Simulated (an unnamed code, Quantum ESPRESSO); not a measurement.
# Quantum ESPRESSO and the unnamed code on the carriers of BaO2

How far can the band-edge numbers of BaO2 be trusted? Compute them twice, with different programs.

Main program and level: Quantum ESPRESSO 7.5 and the unnamed code; DFT LDA, scalar-relativistic, plane waves, GBRV ultrasoft pseudopotentials, in the first sound run; inputs show where later runs differ.

**1. The starting structure**

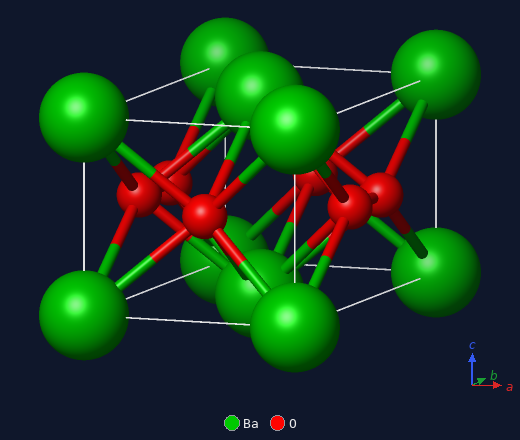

The starting structure, seen slightly off an axis (barium green, oxygen red). This picture shows the conventional cell, with its axes. Some periodic images of atoms are drawn too.

Coordinates:

```cif
data_structure
_symmetry_space_group_name_H-M 'P 1'
_symmetry_Int_Tables_number 1
_cell_length_a 3.9288
_cell_length_b 3.9288
_cell_length_c 3.4601
_cell_angle_alpha 90.000
_cell_angle_beta 90.000
_cell_angle_gamma 120.340
_cell_volume 46.09
loop_
_atom_site_label
_atom_site_type_symbol
_atom_site_fract_x
_atom_site_fract_y
_atom_site_fract_z
_atom_site_occupancy
Ba1 Ba 0.00000 0.00000 0.00000 1
O2 O 0.39134 0.60866 0.50000 1
O3 O 0.60866 0.39134 0.50000 1
```

**2. Ground state, Quantum ESPRESSO**

The self-consistent density of the unstrained cell, on which its band runs build.

File scf.in:

```
 &control
    calculation='scf',
    prefix='x',
    outdir='./tmp',
    pseudo_dir='./pseudo',
    tprnfor=.true.,
    tstress=.true.,
 /
 &system
    ibrav=0,
    nat=3,
    ntyp=2,
    ecutwfc=45.0,
    ecutrho=270.0,
    occupations='fixed',
    nbnd=13,
 /
 &electrons
    conv_thr=1.0d-12,
    mixing_beta=0.7,
    electron_maxstep=100,
 /
ATOMIC_SPECIES
 Ba    137.3270  Ba.upf
 O      15.9990  O.upf
CELL_PARAMETERS angstrom
     1.954274262   -3.408227219    0.000000000
     1.954274262    3.408227219    0.000000000
     0.000000000    0.000000000    3.460118279
ATOMIC_POSITIONS crystal
 Ba     0.000000000   0.000000000   0.000000000
 O      0.391342786   0.608657214   0.500000000
 O      0.608657214   0.391342786   0.500000000
K_POINTS automatic
 8 8 6 0 0 0
```

On the command line:

```sh
$ OMP_NUM_THREADS=1 mpirun -n 4 pw.x -nk 4 -in scf.in > scf.out
```

The program printed:

```text
Program PWSCF v.7.5

     This program is part of the open-source Quantum ESPRESSO suite
     for quantum simulation of materials; please cite
         "P. Giannozzi et al., J. Phys.:Condens. Matter 21 395502 (2009);
         "P. Giannozzi et al., J. Phys.:Condens. Matter 29 465901 (2017);
         "P. Giannozzi et al., J. Chem. Phys. 152 154105 (2020);
     in publications or presentations arising from this work. More details at

     Message from routine setup:
     using ibrav=0 with symmetry is DISCOURAGED, use correct ibrav instead

     G-vector sticks info
     --------------------
     sticks:   dense  smooth     PW     G-vecs:    dense   smooth      PW
     Sum        1031     677    223                23345    12655    2369

     Using Slab Decomposition

     bravais-lattice index     =            0
     lattice parameter (alat)  =       7.4243  a.u.
     unit-cell volume          =     311.0510 (a.u.)^3
     number of atoms/cell      =            3
     number of atomic types    =            2
     number of electrons       =        22.00
     number of Kohn-Sham states=           13
     kinetic-energy cutoff     =      45.0000  Ry
     charge density cutoff     =     270.0000  Ry
     scf convergence threshold =      1.0E-12
     mixing beta               =       0.7000
     number of iterations used =            8  plain     mixing
     Exchange-correlation= SLA  PZ   NOGX NOGC
                           (   1   1   0   0   0   0   0)

     celldm(1)=   7.424291  celldm(2)=   0.000000  celldm(3)=   0.000000
     celldm(4)=   0.000000  celldm(5)=   0.000000  celldm(6)=   0.000000

     crystal axes: (cart. coord. in units of alat)
               a(1) = (   0.497427  -0.867506   0.000000 )
               a(2) = (   0.497427   0.867506   0.000000 )
               a(3) = (   0.000000   0.000000   0.880714 )

     reciprocal axes: (cart. coord. in units 2 pi/alat)
               b(1) = (  1.005173 -0.576365  0.000000 )
               b(2) = (  1.005173  0.576365 -0.000000 )
               b(3) = ( -0.000000  0.000000  1.135443 )

     PseudoPot. # 1 for Ba read from file:
     ./pseudo/Ba.upf
     Pseudo is Ultrasoft + core correction, Zval = 10.0
     Using radial grid of  907 points,  7 beta functions with:
                l(1) =   0
                l(2) =   0
                l(3) =   1
                l(4) =   1
                l(5) =   2
                l(6) =   2
                l(7) =   3
     Q(r) pseudized with  6 coefficients,  rinner =    1.700   1.700   1.700
                                                       1.700   1.700   1.700
                                                       1.700

     PseudoPot. # 2 for O  read from file:
     ./pseudo/O.upf
     Pseudo is Ultrasoft + core correction, Zval =  6.0
     Using radial grid of  737 points,  5 beta functions with:
                l(1) =   0
                l(2) =   0
                l(3) =   1
                l(4) =   1
                l(5) =   2
     Q(r) pseudized with  8 coefficients,  rinner =    0.900   0.900   0.900
                                                       0.900   0.900

     atomic species   valence    mass     pseudopotential
     Ba               10.00   137.32700     Ba( 1.00)
     O                 6.00    15.99900     O ( 1.00)

      8 Sym. Ops., with inversion, found

   Cartesian axes

     site n.     atom                  positions (alat units)
         1        Ba     tau(   1) = (   0.0000000   0.0000000   0.0000000  )
         2        O      tau(   2) = (   0.4974270   0.1885215   0.4403569  )
         3        O      tau(   3) = (   0.4974270  -0.1885215   0.4403569  )

     number of k points=    84
                       cart. coord. in units 2pi/alat
        k(    1) = (   0.0000000   0.0000000   0.0000000), wk =   0.0052083
        k(    2) = (   0.0000000   0.0000000   0.1892404), wk =   0.0104167
        k(    3) = (   0.0000000   0.0000000   0.3784809), wk =   0.0104167
        k(    4) = (   0.0000000   0.0000000  -0.5677213), wk =   0.0052083
        k(    5) = (   0.1256466   0.0720456   0.0000000), wk =   0.0208333
        k(    6) = (   0.1256466   0.0720456   0.1892404), wk =   0.0416667
        k(    7) = (   0.1256466   0.0720456   0.3784809), wk =   0.0416667
        k(    8) = (   0.1256466   0.0720456  -0.5677213), wk =   0.0208333
        k(    9) = (   0.2512931   0.1440913   0.0000000), wk =   0.0208333
        k(   10) = (   0.2512931   0.1440913   0.1892404), wk =   0.0416667
        k(   11) = (   0.2512931   0.1440913   0.3784809), wk =   0.0416667
        k(   12) = (   0.2512931   0.1440913  -0.5677213), wk =   0.0208333
        k(   13) = (   0.3769397   0.2161369   0.0000000), wk =   0.0208333
        k(   14) = (   0.3769397   0.2161369   0.1892404), wk =   0.0416667
        k(   15) = (   0.3769397   0.2161369   0.3784809), wk =   0.0416667
        k(   16) = (   0.3769397   0.2161369  -0.5677213), wk =   0.0208333
[...]
k(   77) = (   0.0000000  -0.4322738   0.0000000), wk =   0.0104167
        k(   78) = (   0.0000000  -0.4322738   0.1892404), wk =   0.0208333
        k(   79) = (   0.0000000  -0.4322738   0.3784809), wk =   0.0208333
        k(   80) = (   0.0000000  -0.4322738  -0.5677213), wk =   0.0104167
        k(   81) = (  -1.0051726   0.0000000   0.0000000), wk =   0.0052083
        k(   82) = (  -1.0051726   0.0000000   0.1892404), wk =   0.0104167
        k(   83) = (  -1.0051726   0.0000000   0.3784809), wk =   0.0104167
        k(   84) = (  -1.0051726   0.0000000  -0.5677213), wk =   0.0052083

     Dense  grid:    23345 G-vectors     FFT dimensions: (  40,  40,  36)

     Smooth grid:    12655 G-vectors     FFT dimensions: (  32,  32,  27)

     Check: negative core charge=   -0.000002

     Initial potential from superposition of free atoms

     starting charge      21.9873, renormalised to      22.0000

     negative rho (up, down):  9.724E-02 0.000E+00
     Starting wfcs are   21 randomized atomic wfcs

     per-process dynamical memory:    31.2 Mb

     Self-consistent Calculation

     iteration #  1     ecut=    45.00 Ry     beta= 0.70
     Davidson diagonalization with overlap
     ethr =  1.00E-02,  avg # of iterations =  2.0

     negative rho (up, down):  9.221E-02 0.000E+00

     total energy              =    -134.88898153 Ry
     estimated scf accuracy    <       0.35201364 Ry

     iteration #  2     ecut=    45.00 Ry     beta= 0.70
     Davidson diagonalization with overlap
     ethr =  1.60E-03,  avg # of iterations =  4.2

     negative rho (up, down):  8.973E-02 0.000E+00

     total energy              =    -134.93296536 Ry
[...]
6.4048   8.0205   8.6292  13.6258  14.7282

          k = 0.3769 0.2161-0.5677 (  1600 PWs)   bands (ev):

   -16.3956 -11.3806  -4.5890  -3.0050  -2.5488  -1.4077   3.7617   6.1380
     6.2266   7.7520   8.4409  13.8863  14.9300

          k =-0.5026-0.2882 0.0000 (  1584 PWs)   bands (ev):

[...]
k =-0.5026-0.2882 0.1892 (  1588 PWs)   bands (ev):

[...]
k =-0.5026-0.2882 0.3785 (  1586 PWs)   bands (ev):

[...]
k =-0.5026-0.2882-0.5677 (  1592 PWs)   bands (ev):

[...]
k = 0.2513 0.0000 0.0000 (  1578 PWs)   bands (ev):

[...]
k = 0.2513 0.0000 0.1892 (  1579 PWs)   bands (ev):

[...]
k = 0.2513 0.0000 0.3785 (  1586 PWs)   bands (ev):

[...]
k = 0.2513 0.0000-0.5677 (  1582 PWs)   bands (ev):

[...]
k = 0.3769 0.0720 0.0000 (  1572 PWs)   bands (ev):

[...]
k = 0.3769 0.0720-0.5677 (  1584 PWs)   bands (ev):

[...]
k = 0.5026 0.1441-0.5677 (  1598 PWs)   bands (ev):

[...]
k =-0.3769-0.3602 0.0000 (  1577 PWs)   bands (ev):

[...]
k =-0.3769-0.3602 0.1892 (  1584 PWs)   bands (ev):

[...]
k =-0.3769-0.3602 0.3785 (  1591 PWs)   bands (ev):

[...]
k =-0.3769-0.3602-0.5677 (  1602 PWs)   bands (ev):

[...]
k =-0.2513-0.2882 0.0000 (  1579 PWs)   bands (ev):

[...]
k =-0.2513-0.2882 0.1892 (  1579 PWs)   bands (ev):

[...]
k =-0.2513-0.2882 0.3785 (  1590 PWs)   bands (ev):

[...]
k =-0.2513-0.2882-0.5677 (  1588 PWs)   bands (ev):

[...]
k =-0.1256-0.2161 0.0000 (  1579 PWs)   bands (ev):

[...]
k =-0.1256-0.2161 0.1892 (  1583 PWs)   bands (ev):

[...]
k =-0.1256-0.2161 0.3785 (  1589 PWs)   bands (ev):

[...]
k =-0.1256-0.2161-0.5677 (  1574 PWs)   bands (ev):

[...]
k = 0.0000-0.1441 0.0000 (  1578 PWs)   bands (ev):

[...]
k = 0.0000-0.1441 0.1892 (  1579 PWs)   bands (ev):

[...]
k = 0.0000-0.1441 0.3785 (  1575 PWs)   bands (ev):

[...]
k = 0.0000-0.1441-0.5677 (  1560 PWs)   bands (ev):

[...]
k = 0.5026 0.0000 0.1892 (  1583 PWs)   bands (ev):

[...]
k = 0.5026 0.0000 0.3785 (  1587 PWs)   bands (ev):

[...]
k = 0.5026 0.0000-0.5677 (  1608 PWs)   bands (ev):

[...]
k = 0.6282 0.0720 0.0000 (  1588 PWs)   bands (ev):

[...]
k = 0.6282 0.0720 0.1892 (  1588 PWs)   bands (ev):

[...]
k = 0.6282 0.0720 0.3785 (  1585 PWs)   bands (ev):

[...]
k = 0.6282 0.0720-0.5677 (  1604 PWs)   bands (ev):

[...]
k =-0.2513-0.4323 0.0000 (  1579 PWs)   bands (ev):

[...]
k =-0.2513-0.4323 0.1892 (  1585 PWs)   bands (ev):

[...]
k =-0.2513-0.4323 0.3785 (  1588 PWs)   bands (ev):

[...]
k =-0.2513-0.4323-0.5677 (  1602 PWs)   bands (ev):

[...]
k =-0.1256-0.3602 0.0000 (  1577 PWs)   bands (ev):

[...]
k =-0.1256-0.3602 0.1892 (  1582 PWs)   bands (ev):

[...]
k =-0.1256-0.3602 0.3785 (  1587 PWs)   bands (ev):

[...]
k =-0.1256-0.3602-0.5677 (  1588 PWs)   bands (ev):

[...]
k = 0.0000-0.2882 0.0000 (  1580 PWs)   bands (ev):

[...]
k = 0.0000-0.2882 0.1892 (  1587 PWs)   bands (ev):

[...]
k = 0.0000-0.2882 0.3785 (  1588 PWs)   bands (ev):

[...]
k = 0.0000-0.2882-0.5677 (  1584 PWs)   bands (ev):

[...]
k = 0.7539 0.0000 0.0000 (  1590 PWs)   bands (ev):

[...]
k = 0.7539 0.0000 0.1892 (  1594 PWs)   bands (ev):

[...]
k = 0.7539 0.0000 0.3785 (  1592 PWs)   bands (ev):

[...]
k = 0.7539 0.0000-0.5677 (  1602 PWs)   bands (ev):

[...]
k =-0.1256-0.5043 0.0000 (  1575 PWs)   bands (ev):

[...]
k =-0.1256-0.5043 0.1892 (  1587 PWs)   bands (ev):

[...]
k =-0.1256-0.5043 0.3785 (  1591 PWs)   bands (ev):

[...]
k =-0.1256-0.5043-0.5677 (  1594 PWs)   bands (ev):

[...]
k = 0.0000-0.4323 0.0000 (  1576 PWs)   bands (ev):

   -16.7961 -11.0229  -5.5528  -2.0626  -1.4043  -1.1370   4.6121   5.9669
     5.9823   8.6928   9.2648  11.7039  13.4391

          k = 0.0000-0.4323 0.1892 (  1584 PWs)   bands (ev):

   -16.7069 -11.1054  -5.4265  -1.9107  -1.6542  -1.3801   4.6067   5.4984
     5.5264   8.6788   9.3193  12.5325  13.5696

          k = 0.0000-0.4323 0.3785 (  1591 PWs)   bands (ev):

   -16.5156 -11.2922  -5.1354  -2.1101  -1.8516  -1.5632   4.5861   4.5944
     4.7584   8.7160   9.4366  12.9023  15.0451

          k = 0.0000-0.4323-0.5677 (  1604 PWs)   bands (ev):

   -16.4123 -11.3978  -4.9620  -2.2271  -2.1879  -1.3589   4.1266   4.4187
     4.5927   8.7672   9.4988  12.7368  15.5928

          k =-1.0052 0.0000 0.0000 (  1582 PWs)   bands (ev):

   -16.7668 -11.0046  -5.7683  -2.1093  -1.3648  -1.1005   4.7446   5.9103
     5.9958   8.5262   9.5022  11.9486  13.2572

          k =-1.0052 0.0000 0.1892 (  1588 PWs)   bands (ev):

   -16.6795 -11.0811  -5.6273  -1.9553  -1.5771  -1.4473   4.7910   5.4314
     5.5258   8.5716   9.5481  12.9340  13.0595

          k =-1.0052 0.0000 0.3785 (  1590 PWs)   bands (ev):

   -16.4926 -11.2545  -5.2926  -2.0559  -2.0258  -1.6020   4.5021   4.7206
     4.8777   8.7418   9.6425  12.5132  15.0134

          k =-1.0052 0.0000-0.5677 (  1588 PWs)   bands (ev):

   -16.3920 -11.3528  -5.0836  -2.3377  -2.2704  -1.3935   4.0344   4.3850
     4.8968   8.8800   9.6911  12.1590  16.1137

     highest occupied, lowest unoccupied level (ev):     9.6911   11.3466

!    total energy              =    -135.03137125 Ry
     estimated scf accuracy    <          3.0E-15 Ry

     The total energy is the sum of the following terms:
     one-electron contribution =     -19.33225437 Ry
     hartree contribution      =      23.81137719 Ry
     xc contribution           =     -42.17245476 Ry
     ewald contribution        =     -97.33803931 Ry

     convergence has been achieved in  14 iterations

     negative rho (up, down):  8.786E-02 0.000E+00

     Forces acting on atoms (cartesian axes, Ry/au):

     atom    1 type  1   force =     0.00000000    0.00000000    0.00000000
     atom    2 type  2   force =    -0.00000000    0.00029752    0.00000000
     atom    3 type  2   force =     0.00000000   -0.00029752    0.00000000

     Total force =     0.000421     Total SCF correction =     0.000000

     Computing stress (Cartesian axis) and pressure

     negative rho (up, down):  8.786E-02 0.000E+00
          total   stress  (Ry/bohr**3)                   (kbar)     P=        0.58
   0.00000429   0.00000000   0.00000000            0.63        0.00        0.00
   0.00000000   0.00000248   0.00000000            0.00        0.37        0.00
   0.00000000   0.00000000   0.00000513            0.00        0.00        0.75

     Writing all to output data dir ./tmp/x.save/ :
     XML data file, charge density, pseudopotentials, collected wavefunctions

   JOB DONE.
```

Elapsed: 8.7 s, on 4 MPI ranks of Arm Neoverse V2, shared host; peak memory 0.09 GiB; 34 s of CPU time.

A gap read on the k-mesh alone can miss the band edges.

This step gave:

```
free energy                  : -1837.1954 eV
energy per atom              : -612.3985 eV
volume per atom              : 15.36 Å³
pressure                     : 0.05833 GPa
gap on the ground-state mesh : 1.655 eV
```

At this level the gap is 1.66 eV on the k-mesh of the self-consistent run, which can miss the band edges.

(Part 1 of 4 ends here.)

[Launcher and loader lines and one remark on files are left out of these logs.]

[Logs are printed without paths, hosts, clocks, repeated set-up lines and the standing remarks that a program may print on its own settings, such as how far it seeks lower states.]

[Hosts, paths, dates, database ids (printed as entryN), source tags and the programs' standing remarks are cut or masked in the printed files.]
